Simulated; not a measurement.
# LiH: which phonons feel the volume

LiH (space group Fm3̄m, No. 225), with a = 3.909 Å. Phonons computed with LDA by density-functional perturbation theory on 4 × 4 × 4 wavevectors (a plane-wave cutoff of 420 eV and 12 × 12 × 12 k-points).

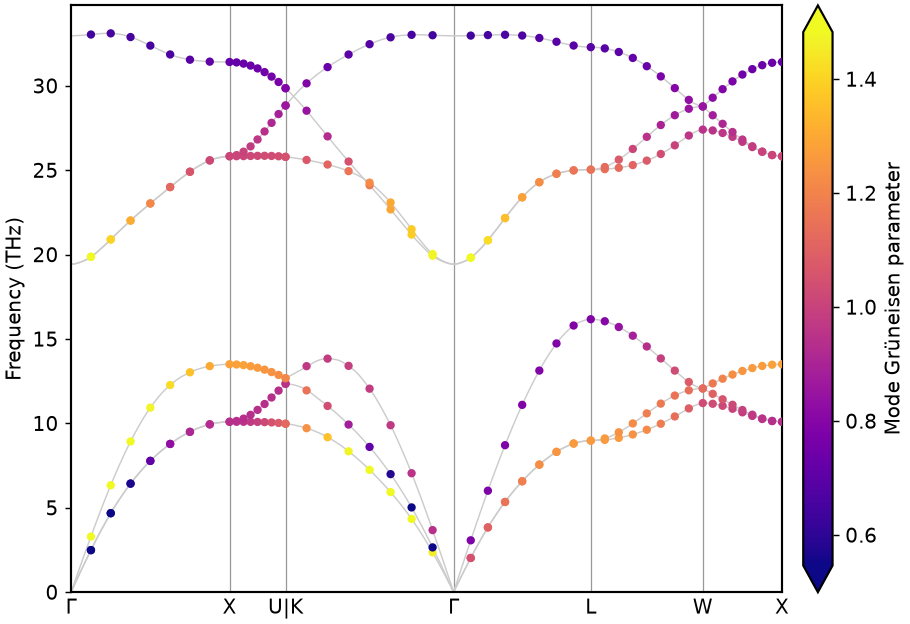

The Grüneisen parameter of a mode, −d ln ω / d ln V, tells how its frequency responds to a change of volume; here it comes from phonons at 98.5 and 101.5 % of the volume. Apart from Γ itself it runs on this path from 0.41 (between Γ and X, about 12 % of the way from Γ, 2.49 THz) to 1.57 (between Γ and K, about 37 % of the way from Γ, 5.93 THz). All the modes shown soften when the crystal expands.

Cost of the run (DFPT phonons, LDA, LiH, 2 atoms, k-mesh 12×12×12, cutoff 420 eV, q-mesh 4×4×4): 19 s of wall time on 4 threads of Intel Xeon Platinum 8375C at 2.90GHz (Ice Lake), shared host.
